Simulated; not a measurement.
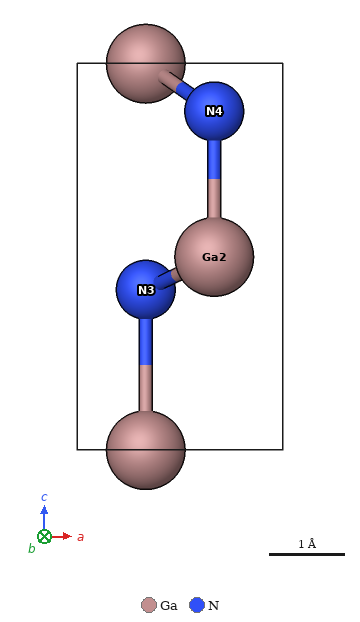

The structure as given in the input (ball-and-stick view of the cell of the calculation, along the b axis; atoms are numbered from 1 in the order of the input). Near neighbours in the crystal (not all of them lie inside the picture): Ga has 4 N at 1.89 to 2.15 Å; N has 4 Ga at 1.89 to 2.15 Å.

Single-point calculation of GaN

- system: GaN (P3m1, 4 atoms in the cell)
- method: DFT PBEsol, scalar-relativistic, plane waves, PAW, no spin polarisation

The structure derives from an entry of the Crystallography Open Database. It belongs to a series of runs on one base structure; here: atom 3 (N) moved by (+0.000, +0.200) A along y and z. Figures and captions count atoms from 1; the log counts them from 0 in places.

## Input file
```yaml
crystal:
  lattice:
    - [3.1825784872, 0.0, 0.0]
    - [-1.5912892436, 2.7561938194, 0.0]
    - [0.0, 0.0, 5.1854260795]
  atoms:
    - { symbol: Ga, position: [0.3333333333, 0.6666666667, 0.9991941071] }
    - { symbol: Ga, position: [0.6666666667, 0.3333333333, 0.4991941071] }
    - { symbol: "N", position: [0.3333333333, 0.6666666667, 0.4143755296] }
    - { symbol: "N", position: [0.6666666667, 0.3333333333, 0.8758058929] }
basis:
  ecutwfc: 420
kpoints:
  mp_grid: { grid: [12, 12, 6] }
hamiltonian:
  xc: pbesol
scf:
  occupations: { method: gaussian, width: 0.05 }
output:
  forces: true
  stress: true
  eigenvalues: true
  write_density: true
  write_potential: true
  elf: true
  volumetric_format: npy
```

Hardware: 2 threads of Intel Xeon @ 2.70GHz, 189 GiB of memory available, shared host.

Command:
```bash
dft run input.yaml --threads 2 --pin off --max-ram 5120MiB --backend cpu --events-out ev --progress --plain --runs-dir out
```

## Log
```
Engine: dft, x86_64-unknown-linux-gnu
Pseudopotentials: kind: paw
Pseudopotential: Ga, paw, valence charge 13, recommended cutoff 420 eV (normal), Ga.paw
Pseudopotential: N, paw, valence charge 5, recommended cutoff 420 eV (normal), N.paw
Functional definition: PBEsol
  exchange = pbesol_x
  correlation = pbesol_c
Crystal: 4 atoms, lattice volume = 45.486 Å³
Basis set: ecut = 420 eV, 893 PW (Γ), exchange–correlation on 48×48×72 points (8 copies of the dense FFT grid, shifted against one another)
Bands: 22, of which v1, the nominal top of the filled ones, is band 18 counted from 1 (17 counted from 0)
Symmetry: 6 space group operations
Space group: P3m1 (ITA 156), of the structure as read, at distance tolerance 3.6e-5 Å
k-points: 100 of 864 (time reversal used)
Non-local potential: Ga, projectors of the file, l = 0: 2, l = 1: 2, l = 2: 3, l = 3: 1
Non-local potential: N, projectors of the file, l = 0: 2, l = 1: 2, l = 2: 1
PAW form: soft (Blöchl's): semilocal exchange-correlation on the pseudo side does not see the compensation charge
PAW frozen core: Ga, regenerated for the run's functional, and the local potential with it (the file was generated under x = pbe(κ = 0.804, μ = 0.2195149727645171), c = pbe(β = 0.06672455060314922))
PAW frozen core: N, regenerated for the run's functional, and the local potential with it (the file was generated under x = pbe(κ = 0.804, μ = 0.2195149727645171), c = pbe(β = 0.06672455060314922))
PAW one-centre angular grid: Ga, 590 points (default); XC on 64 Gauss nodes
PAW one-centre angular grid: N, 110 points (default); XC on 64 Gauss nodes
Initial density: superposition of atomic densities (neutral atoms: chi_scale 0, normalization atom), corrected by the library's trained network
Initial wavefunctions: pseudopotential atomic-orbital guess
Functional: x = pbesol(κ = 0.804, μ = 0.12345679012345678), c = pbesol(β = 0.046)
SCF iter   1: F=—  HF=-8245.434323 eV  |F-HF|=—  |Δ(HF+E_count)|=         —  Δρ=1.23e-2  dr2=6.86e-2  ethr=1.77e-3  ⟨swp⟩=5.2  Hψ=8880  notcnv=0
preconditioner: auto → Resta (q_TF=auto, 2.624 Å⁻¹)  ε∞=5.0  [insulator: Δε(μ)=1.654 eV  Ē_g=16.440 eV  σ=0.050 eV  W_gap=1.00  n_scr=22 (ndim 8)  ℏωp=33.0 eV  f_vac=0.010  D(μ)=0.00/eV (n_scr^D=0)  ε∞_Penn≈5.0]
SCF iter   2: F=—  HF=-8245.415505 eV  |F-HF|=—  |Δ(HF+E_count)|=   1.88e-2  Δρ=1.84e-3  dr2=1.56e-3  ethr=1.91e-4  ⟨swp⟩=2.1  Hψ=3898  notcnv=0
SCF iter   3: F=—  HF=-8245.415348 eV  |F-HF|=—  |Δ(HF+E_count)|=   1.57e-4  Δρ=8.89e-4  dr2=2.75e-4  ethr=4.35e-6  ⟨swp⟩=2.2  Hψ=3077  notcnv=0
SCF iter   4: F=—  HF=-8245.415369 eV  |F-HF|=—  |Δ(HF+E_count)|=   2.06e-5  Δρ=1.96e-4  dr2=1.94e-5  ethr=7.63e-7  ⟨swp⟩=2.2  Hψ=4025  notcnv=0
SCF iter   5: F=—  HF=-8245.415356 eV  |F-HF|=—  |Δ(HF+E_count)|=   1.31e-5  Δρ=1.03e-4  dr2=3.49e-6  ethr=5.38e-8  ⟨swp⟩=2.0  Hψ=3973  notcnv=0
SCF iter   6: F=—  HF=-8245.415357 eV  |F-HF|=—  |Δ(HF+E_count)|=   1.85e-6  Δρ=3.47e-5  dr2=5.26e-7  ethr=9.70e-9  ⟨swp⟩=2.0  Hψ=3872  notcnv=0
SCF iter   7: F=-8245.415357 eV  HF=-8245.415357 eV  |F-HF|=1.67e-9  |Δ(HF+E_count)|=   5.19e-8  Δρ=9.98e-6  dr2=4.75e-8  ethr=2.78e-10  ⟨swp⟩=9.0  Hψ=16435  notcnv=0
SCF 1 converged in 7 iterations: F = -8245.415357 eV  dr2 = 4.75e-8
  Residual-converged pass: ⟨swp⟩=1.0  Hψ=2602  notcnv=0  max |occ|·‖R‖ = 7.1e-9 eV (tolerance 1.0e-8 eV)  dr2=4.75e-8  dr2_onsite=5.31e-9  max |Δocc| = 9.2e-144
  greatest PAW one-centre occupation: 0.996 electrons in one spin orbital (limit 2), on the Ga atom at site 0 (counted from 0), in its partial waves of l = 2
```

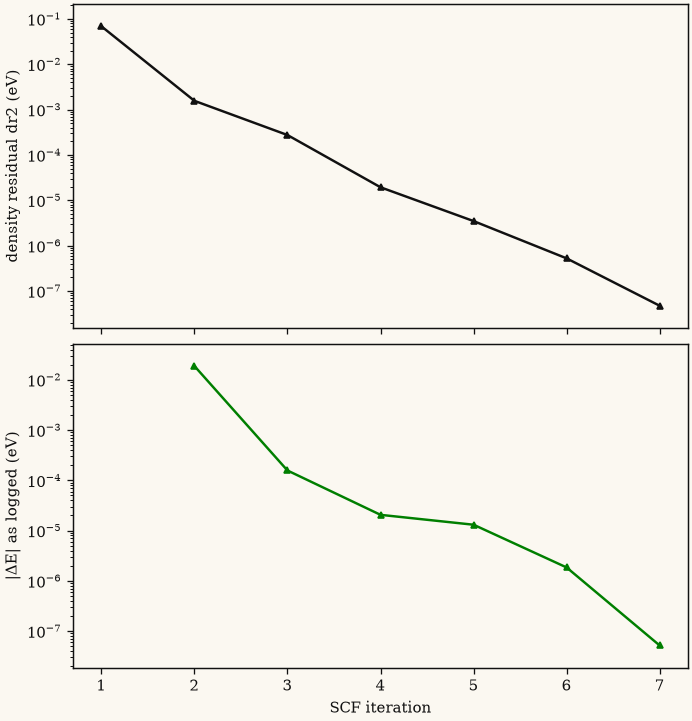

Convergence of the self-consistent field: density residual dr2 and size of the energy change against the SCF iteration. The residual falls at every step.

```
SCF converged after 7 iterations
Free energy (F): -8245.415357 eV
Harris-Foulkes:  -8245.415357 eV  (|F-HF|=1.67e-9)
Internal energy: -8245.415357 eV  (E = F + TS)
E sigma→0 (E₀):  -8245.415357 eV
Fermi energy:    10.582354 eV
--- Per-component energies (eV) ---
  E_band       = -13.425461
  E_kinetic    = 493.965175
  E_local      = -3907.144885  (includes V_loc(G=0)·N_el)
  E_nonlocal   = 951.167458
  E_hartree    = 1795.292942
  E_xc         = -255.566628
  E_vxc        = -267.953838  (∫ρ·V_xc dr)
  E_paw        = -4151.876350  (= ΣΔE_a)
  E_vpaw       = -874.041998  (= ΣTr[D̂ρ^β])
  E_aug_tail   = 0.000003  (compensation charges beyond the density's cutoff)
  E_ewald      = -3173.035226
  E_core_change = 1.782153  (= ΣΔE_core)
  E_smearing   = -0.000000  (= −TS)
  E_closure    = 0.000000  (closes the sum)
  Σ components = -8245.415357   (vs F -8245.415357, Δ=0.00e0)
--- Forces (eV/Å), atoms counted from 1 ---
  atom   1  Ga     0.00000000     0.00000000     0.54009067
  atom   2  Ga     0.00000000    -0.00000000     0.74248672
  atom   3  N      0.00000000    -0.00000000    -2.46889844
  atom   4  N      0.00000000     0.00000000     1.18625470
  max |Σ_I F_I| component: 6.64e-5 eV/Å
--- Stress (GPa, compression-positive) ---
        4.387168       0.000000       0.000000
        0.000000       4.387168      -0.000000
        0.000000      -0.000000      -2.580612
  P = ⅓ Tr σ = 2.0646 GPa (20.646 kbar)
--- Band table (eV; the first three rows and the last of 100) ---
  k-point 0: bands = ["-6.4483", "-5.5325", "-3.9204", "-3.9204", "-3.8473", "-3.7950", "-3.7950", "-3.6711", "-3.6711", "-3.4430", "-3.4430", "-2.1815", "2.7512", "8.5546", "8.5546", "9.5502", "9.5502", "9.7078", "11.4569", "13.7439", "18.3318", "19.4263"]
  k-point 1: bands = ["-6.3736", "-5.5615", "-3.9209", "-3.9209", "-3.8269", "-3.8011", "-3.8011", "-3.6638", "-3.6638", "-3.4441", "-3.4441", "-2.4448", "3.2434", "8.6123", "8.6123", "8.8845", "9.4878", "9.4878", "12.1610", "13.8141", "17.9741", "19.4502"]
  k-point 2: bands = ["-6.1819", "-5.6577", "-3.9215", "-3.9215", "-3.8125", "-3.8125", "-3.7512", "-3.6501", "-3.6501", "-3.4465", "-3.4465", "-2.9461", "4.4292", "7.4665", "8.7656", "8.7656", "9.3257", "9.3257", "13.1680", "13.9478", "17.1843", "19.4495"]
  k-point 99: bands = ["-5.3075", "-5.2941", "-3.8267", "-3.7799", "-3.7632", "-3.6749", "-3.6154", "-3.5924", "-3.5186", "-3.4800", "-1.8137", "-1.6626", "3.1853", "3.4791", "4.9302", "5.4547", "8.2375", "8.5149", "15.1364", "15.9132", "16.3333", "17.8029"]
```

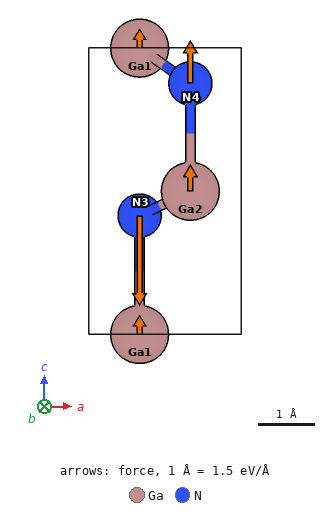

Forces on the atoms as orange arrows (ball-and-stick view of the cell of the calculation, along the b axis; atoms are numbered from 1 in the order of the input). The largest act on N3 (2.47 eV/Å); N4 (1.19 eV/Å); Ga2 (0.74 eV/Å). The geometry is not a stationary point of this energy.

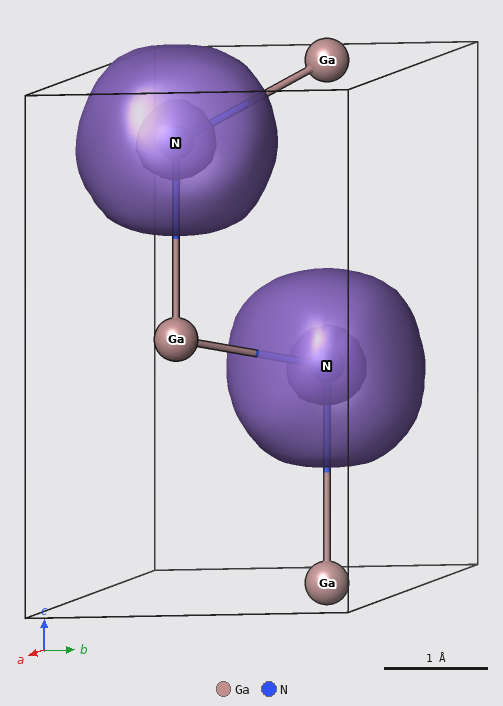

Isosurface of the ELF at 0.6 (purple), seen slightly off an axis. Only the valence region is drawn (cores and ρ < 0.01 e/Å³ removed). Sticks mark near contacts. The outline is the cell set on symmetry axes. Along the contacts the grid gives the following. Ga–N (1.89 Å): the ELF is about 0.50 at the midpoint. Ga–N (1.95 Å): the ELF is about 0.50 at the midpoint. In a PAW calculation such maps are meaningful between the atoms, not at the nuclei.

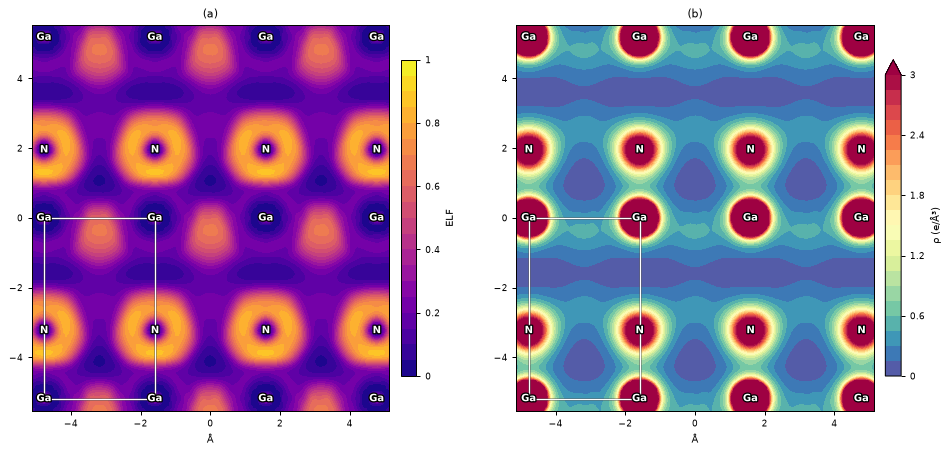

(a) electron localisation function; (b) valence charge density (pseudo) on the (010) plane of the conventional cell. Ga–N (1.95 Å): the density is about 0.75 e/Å³ at the midpoint; the ELF is about 0.45 at the midpoint. Away from the nuclei the density in this plane falls to 0.06 e/Å³ at its lowest.

## Summary

```tsv
quantity	value
outcome	converged
space group (tolerance 0.01 Å)	P3m1 (156)
electrons treated	36
free energy	−8245.4154 eV
Fermi energy	10.582 eV
gap on the k-point mesh	1.75 eV
pressure	2.06 GPa
largest force (length of the vector)	2.469 eV/Å
wall time	11 s (CPU time 21 s)
peak memory	0.43 GiB
```
